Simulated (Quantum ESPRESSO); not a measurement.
# Phonon transport in ZnS (F-43m) with pw.x and phono3py

Aim: the lattice thermal conductivity of ZnS, from forces on displaced supercells.

Measurements to reproduce:
- thermal conductivity 27 W/m/K near room temperature (given in “Combining the AFLOW GIBBS and Elastic Libraries to efficiently and robustly screen thermo-mechanical properties of solids”, 2017, arXiv:1611.05714)

Program: Quantum ESPRESSO 7.5. Level of theory: DFT LDA, scalar-relativistic, plane waves, GBRV ultrasoft pseudopotentials. Results are calculated unless marked as measured.

The database entry behind the starting cell differs from later determinations by our own check (about 0.1 % short), so it need not match the best structure at ambient conditions.

## Step 1: The structure

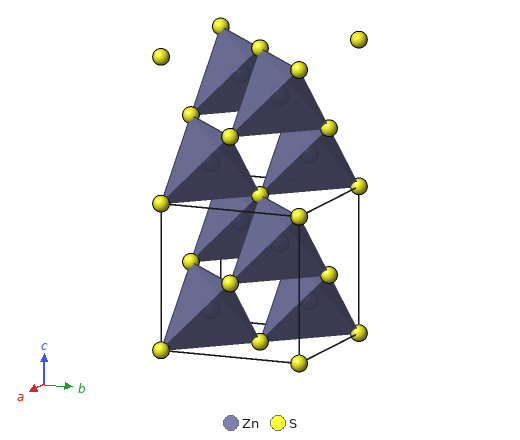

The starting structure, seen slightly off an axis (zinc blue, sulfur yellow). 1×1×2 cells are drawn. This picture shows the conventional cell, with its axes. Bonds to atoms that aren't drawn are left out. Some periodic images of atoms are drawn too.

## Step 2: A first coarse run

A cheap single point shows whether the cell is a metal or an insulator and how far it is from rest; that sets the k-mesh and the occupations of what follows.

Input file probe.in:

```
&control
   calculation = 'scf'
   prefix = 'x'
   outdir = './tmp'
   pseudo_dir = './pseudo'
   tprnfor = .true.
   tstress = .true.
   verbosity = 'high'
/
&system
   ibrav = 0
   nat = 2
   ntyp = 2
   ecutwfc = 45.0
   ecutrho = 270.0
   occupations = 'smearing'
   smearing = 'gaussian'
   degauss = 0.01
/
&electrons
   conv_thr = 1.0d-07
   mixing_beta = 0.7
   electron_maxstep = 100
/
ATOMIC_SPECIES
 Zn     65.3800  Zn.upf
 S      32.0600  S.upf
CELL_PARAMETERS angstrom
     0.000000000    2.702000000    2.702000000
     2.702000000    0.000000000    2.702000000
     2.702000000    2.702000000    0.000000000
ATOMIC_POSITIONS crystal
 Zn     0.250000000   0.250000000   0.250000000
 S      0.000000000   0.000000000   0.000000000
K_POINTS automatic
 6 6 6 0 0 0
```

The run is started by

```sh
$ OMP_NUM_THREADS=1 mpirun -n 8 pw.x -nk 8 -in probe.in > probe.out
```

Output:

```text
Program PWSCF v.7.5

     This program is part of the open-source Quantum ESPRESSO suite
     for quantum simulation of materials; please cite
         "P. Giannozzi et al., J. Phys.:Condens. Matter 21 395502 (2009);
         "P. Giannozzi et al., J. Phys.:Condens. Matter 29 465901 (2017);
         "P. Giannozzi et al., J. Chem. Phys. 152 154105 (2020);
     in publications or presentations arising from this work. More details at

     Message from routine setup:
     using ibrav=0 with symmetry is DISCOURAGED, use correct ibrav instead

     G-vector sticks info
     --------------------
     sticks:   dense  smooth     PW     G-vecs:    dense   smooth      PW
     Sum         955     649    199                19891    10969    1893

     Using Slab Decomposition

     bravais-lattice index     =            0
     lattice parameter (alat)  =       7.2210  a.u.
     unit-cell volume          =     266.2457 (a.u.)^3
     number of atoms/cell      =            2
     number of atomic types    =            2
     number of electrons       =        26.00
     number of Kohn-Sham states=           17
     kinetic-energy cutoff     =      45.0000  Ry
     charge density cutoff     =     270.0000  Ry
     scf convergence threshold =      1.0E-07
     mixing beta               =       0.7000
     number of iterations used =            8  plain     mixing
     Exchange-correlation=  SLA  PZ   NOGX NOGC
                           (   1   1   0   0   0   0   0)

     celldm(1)=   7.221031  celldm(2)=   0.000000  celldm(3)=   0.000000
     celldm(4)=   0.000000  celldm(5)=   0.000000  celldm(6)=   0.000000

     crystal axes: (cart. coord. in units of alat)
               a(1) = (   0.000000   0.707107   0.707107 )
               a(2) = (   0.707107   0.000000   0.707107 )
               a(3) = (   0.707107   0.707107   0.000000 )

     reciprocal axes: (cart. coord. in units 2 pi/alat)
               b(1) = ( -0.707107  0.707107  0.707107 )
               b(2) = (  0.707107 -0.707107  0.707107 )
               b(3) = (  0.707107  0.707107 -0.707107 )

     PseudoPot. # 1 for Zn read from file:
     ./pseudo/Zn.upf
     Pseudo is Ultrasoft, Zval = 20.0
     Using radial grid of  943 points,  6 beta functions with:
                l(1) =   0
                l(2) =   0
                l(3) =   1
                l(4) =   1
                l(5) =   2
                l(6) =   2
     Q(r) pseudized with  8 coefficients,  rinner =    1.100   1.100   1.100
                                                       1.100   1.100

     PseudoPot. # 2 for S  read from file:
     ./pseudo/S.upf
     Pseudo is Ultrasoft + core correction, Zval =  6.0
     Using radial grid of  907 points,  6 beta functions with:
                l(1) =   0
                l(2) =   0
                l(3) =   1
                l(4) =   1
                l(5) =   2
                l(6) =   2
     Q(r) pseudized with  8 coefficients,  rinner =    1.300   1.300   1.300
                                                       1.300   1.300

     atomic species   valence    mass     pseudopotential
     Zn               20.00    65.38000     Zn( 1.00)
     S                 6.00    32.06000     S ( 1.00)

     24 Sym. Ops. (no inversion) found

                                    s                        frac. trans.

      isym =  1     identity

 cryst.   s( 1) = (     1          0          0      )
                  (     0          1          0      )
                  (     0          0          1      )

 cart.    s( 1) = (  1.0000000 -0.0000000  0.0000000 )
                  ( -0.0000000  1.0000000  0.0000000 )
                  ( -0.0000000  0.0000000  1.0000000 )

      isym =  2     180 deg rotation - cart. axis [0,0,1]

 cryst.   s( 2) = (     0          1         -1      )
                  (     1          0         -1      )
                  (     0          0         -1      )

 cart.    s( 2) = ( -1.0000000  0.0000000  0.0000000 )
                  (  0.0000000 -1.0000000  0.0000000 )
                  (  0.0000000 -0.0000000  1.0000000 )

      isym =  3     180 deg rotation - cart. axis [0,1,0]

 cryst.   s( 3) = (     0         -1          1      )
                  (     0         -1          0      )
                  (     1         -1          0      )

 cart.    s( 3) = ( -1.0000000 -0.0000000 -0.0000000 )
                  (  0.0000000  1.0000000 -0.0000000 )
                  (  0.0000000  0.0000000 -1.0000000 )

      isym =  4     180 deg rotation - cart. axis [1,0,0]

 cryst.   s( 4) = (    -1          0          0      )
                  (    -1          0          1      )
                  (    -1          1          0      )

 cart.    s( 4) = (  1.0000000  0.0000000 -0.0000000 )
                  ( -0.0000000 -1.0000000 -0.0000000 )
                  ( -0.0000000 -0.0000000 -1.0000000 )

      isym =  5     120 deg rotation - cart. axis [-1,-1,-1]

 cryst.   s( 5) = (     0          0          1      )
[...]
cart.    s( 5) = (  0.0000000  1.0000000 -0.0000000 )
[...]
isym =  6     120 deg rotation - cart. axis [-1,1,1]

 cryst.   s( 6) = (     1         -1          0      )
[...]
cart.    s( 6) = ( -0.0000000 -1.0000000 -0.0000000 )
[...]
isym =  7     120 deg rotation - cart. axis [1,1,-1]

 cryst.   s( 7) = (    -1          1          0      )
[...]
cart.    s( 7) = ( -0.0000000  1.0000000  0.0000000 )
[...]
isym =  8     120 deg rotation - cart. axis [1,-1,1]

 cryst.   s( 8) = (     0          0         -1      )
[...]
cart.    s( 8) = (  0.0000000 -1.0000000  0.0000000 )
[...]
isym =  9     120 deg rotation - cart. axis [1,1,1]

 cryst.   s( 9) = (     0          1          0      )
[...]
cart.    s( 9) = ( -0.0000000  0.0000000  1.0000000 )
[...]
isym = 10     120 deg rotation - cart. axis [-1,1,-1]

 cryst.   s(10) = (    -1          0          1      )
[...]
cart.    s(10) = (  0.0000000 -0.0000000  1.0000000 )
[...]
isym = 11     120 deg rotation - cart. axis [1,-1,-1]

 cryst.   s(11) = (     1          0         -1      )
[...]
cart.    s(11) = (  0.0000000  0.0000000 -1.0000000 )
[...]
isym = 12     120 deg rotation - cart. axis [-1,-1,1]

 cryst.   s(12) = (     0         -1          0      )
[...]
cart.    s(12) = ( -0.0000000 -0.0000000 -1.0000000 )
[...]
1.0000   1.0000   1.0000   1.0000   1.0000   0.0000   0.0000   0.0000
     0.0000

          k = 0.2357 0.2357-0.2357 (  1362 PWs)   bands (ev):

  -117.6666 -72.2993 -72.2992 -72.2992  -5.9755   0.0895   0.0895   0.1609
     0.4941   0.4941   2.4919   5.7908   5.7908   9.6841  13.3444  13.3445
    14.0756

     occupation numbers
     1.0000   1.0000   1.0000   1.0000   1.0000   1.0000   1.0000   1.0000
     1.0000   1.0000   1.0000   1.0000   1.0000   0.0000   0.0000   0.0000
     0.0000

          k =-0.3536-0.3536 0.3536 (  1380 PWs)   bands (ev):

  -117.6666 -72.2995 -72.2993 -72.2993  -5.7006   0.1097   0.1097   0.5124
     0.5124   0.6872   1.0872   5.5965   5.5965   9.5556  13.2295  13.2295
    15.0867

     occupation numbers
     1.0000   1.0000   1.0000   1.0000   1.0000   1.0000   1.0000   1.0000
     1.0000   1.0000   1.0000   1.0000   1.0000   0.0000   0.0000   0.0000
     0.0000

          k = 0.2357 0.0000-0.0000 (  1371 PWs)   bands (ev):

[...]
13.7544

     occupation numbers
[...]
0.0000

          k = 0.3536 0.1179-0.1179 (  1353 PWs)   bands (ev):

[...]
14.3928

     occupation numbers
[...]
0.0000

          k =-0.2357-0.4714 0.4714 (  1356 PWs)   bands (ev):

[...]
14.6625

     occupation numbers
[...]
0.0000

          k =-0.1179-0.3536 0.3536 (  1355 PWs)   bands (ev):

[...]
14.2782

     occupation numbers
[...]
0.0000

          k = 0.0000-0.2357 0.2357 (  1354 PWs)   bands (ev):

[...]
occupation numbers
[...]
k = 0.4714 0.0000-0.0000 (  1347 PWs)   bands (ev):

[...]
occupation numbers
[...]
k =-0.1179-0.5893 0.5893 (  1358 PWs)   bands (ev):

[...]
occupation numbers
[...]
k =-0.0000-0.4714 0.4714 (  1360 PWs)   bands (ev):

[...]
occupation numbers
[...]
k =-0.7071 0.0000 0.0000 (  1362 PWs)   bands (ev):

[...]
18.2101

     occupation numbers
[...]
0.0000

          k =-0.2357-0.4714 0.7071 (  1348 PWs)   bands (ev):

[...]
15.9073

     occupation numbers
[...]
0.0000

          k =-0.1179-0.3536 0.5893 (  1358 PWs)   bands (ev):

  -117.6666 -72.2994 -72.2993 -72.2992  -5.4602   0.1287   0.2126   0.4291
     0.4740   0.8026   1.6968   3.6023   4.5589  11.6458  12.2090  13.8981
    15.7305

     occupation numbers
     1.0000   1.0000   1.0000   1.0000   1.0000   1.0000   1.0000   1.0000
     1.0000   1.0000   1.0000   1.0000   1.0000   0.0000   0.0000   0.0000
     0.0000

          k =-0.7071 0.2357 0.0000 (  1368 PWs)   bands (ev):

  -117.6666 -72.2994 -72.2993 -72.2993  -5.3746   0.0890   0.2820   0.3708
     0.5056   0.8434   1.7958   3.7988   3.8238  11.1242  11.6524  15.2714
    15.2792

     occupation numbers
     1.0000   1.0000   1.0000   1.0000   1.0000   1.0000   1.0000   1.0000
     1.0000   1.0000   1.0000   1.0000   1.0000   0.0000   0.0000   0.0000
     0.0000

     the Fermi energy is     7.6599 ev

!    total energy              =    -485.44864773 Ry
     estimated scf accuracy    <       0.00000007 Ry
     smearing contrib. (-TS)   =      -0.00000000 Ry
     internal energy E=F+TS    =    -485.44864773 Ry

     The total energy is F=E-TS. E is the sum of the following terms:
     one-electron contribution =    -454.68388070 Ry
     hartree contribution      =     233.80050458 Ry
     xc contribution           =     -49.96995881 Ry
     ewald contribution        =    -214.59531280 Ry

     convergence has been achieved in   6 iterations

     Forces acting on atoms (cartesian axes, Ry/au):

     atom    1 type  1   force =    -0.00000000   -0.00000000   -0.00000000
     atom    2 type  2   force =     0.00000000    0.00000000    0.00000000
     The non-local contrib.  to forces
     atom    1 type  1   force =     0.00000000    0.00000000    0.00000000
     atom    2 type  2   force =     0.00000000    0.00000000    0.00000000
     The ionic contribution  to forces
     atom    1 type  1   force =     0.00000000   -0.00000000    0.00000000
     atom    2 type  2   force =     0.00000000    0.00000000    0.00000000
     The local contribution  to forces
     atom    1 type  1   force =    -0.00000000   -0.00000000   -0.00000000
     atom    2 type  2   force =    -0.00000000   -0.00000000   -0.00000000
     The core correction contribution to forces
     atom    1 type  1   force =     0.00000000    0.00000000    0.00000000
     atom    2 type  2   force =     0.00000000   -0.00000000   -0.00000000
     The Hubbard contrib.    to forces
     atom    1 type  1   force =     0.00000000    0.00000000    0.00000000
     atom    2 type  2   force =     0.00000000    0.00000000    0.00000000
     The SCF correction term to forces
     atom    1 type  1   force =    -0.00000000   -0.00000000    0.00000000
     atom    2 type  2   force =    -0.00000000    0.00000000    0.00000000

     Total force =     0.000000     Total SCF correction =     0.000000

     Computing stress (Cartesian axis) and pressure

          total   stress  (Ry/bohr**3)                   (kbar)     P=      -51.72
  -0.00035156  -0.00000000  -0.00000000          -51.72       -0.00       -0.00
   0.00000000  -0.00035156   0.00000000            0.00      -51.72        0.00
  -0.00000000   0.00000000  -0.00035156           -0.00        0.00      -51.72

     kinetic stress (kbar)  17710.58      0.00      0.00
                                0.00  17710.58     -0.00
                                0.00     -0.00  17710.58

     local   stress (kbar) -13787.90      0.00      0.00
                                0.00 -13787.90      0.00
                                0.00      0.00 -13787.90

     nonloc. stress (kbar)    765.21     -0.00     -0.00
                               -0.00    765.21     -0.00
                               -0.00     -0.00    765.21

     hartree stress (kbar)  43059.52     -0.00     -0.00
                               -0.00  43059.52      0.00
                               -0.00      0.00  43059.52

     exc-cor stress (kbar)  -6064.74      0.00      0.00
                                0.00  -6064.74      0.00
                                0.00      0.00  -6064.74

     corecor stress (kbar)  -2211.93     -0.00      0.00
                               -0.00  -2211.93      0.00
                                0.00      0.00  -2211.93

     ewald   stress (kbar) -39522.46     -0.00      0.00
                               -0.00 -39522.46      0.00
                                0.00      0.00 -39522.46

     hubbard stress (kbar)      0.00      0.00      0.00
                                0.00      0.00      0.00
                                0.00      0.00      0.00

     DFT-D   stress (kbar)      0.00      0.00      0.00
[...]
XDM     stress (kbar)      0.00      0.00      0.00
[...]
dft-nl  stress (kbar)      0.00      0.00      0.00
                                0.00      0.00      0.00
                                0.00      0.00      0.00

     TS-vdW  stress (kbar)      0.00      0.00      0.00
                                0.00      0.00      0.00
                                0.00      0.00      0.00

     MDB     stress (kbar)      0.00      0.00      0.00
                                0.00      0.00      0.00
                                0.00      0.00      0.00

     3D-RISM stress (kbar)      0.00      0.00      0.00
                                0.00      0.00      0.00
                                0.00      0.00      0.00

     Writing all to output data dir ./tmp/x.save/ :
     XML data file, charge density, pseudopotentials, collected wavefunctions

   JOB DONE.
```

The job ended after 1.7 s (8 MPI ranks of Arm Neoverse V2, shared host; 13 s of CPU time).

Numbers from this step:

* volume per atom: 19.73 Å³
* pressure: -5.172 GPa
* gap on the k-mesh: 1.849 eV

The start is under -5.2 GPa at this level and looks like an insulator or semiconductor on this mesh.

(Part 1 of 5 ends here.)

[Logs are printed without paths, hosts, clocks, repeated set-up lines and the standing remarks that a program may print on its own settings, such as how far it seeks lower states.]

[Hosts, paths, dates, database ids (printed as entryN), source tags and the programs' standing remarks are cut or masked in the printed files.]

[A step with changed settings may run another functional than the one named; its input shows which.]

[Of the runs on displaced cells, only some may be shown.]
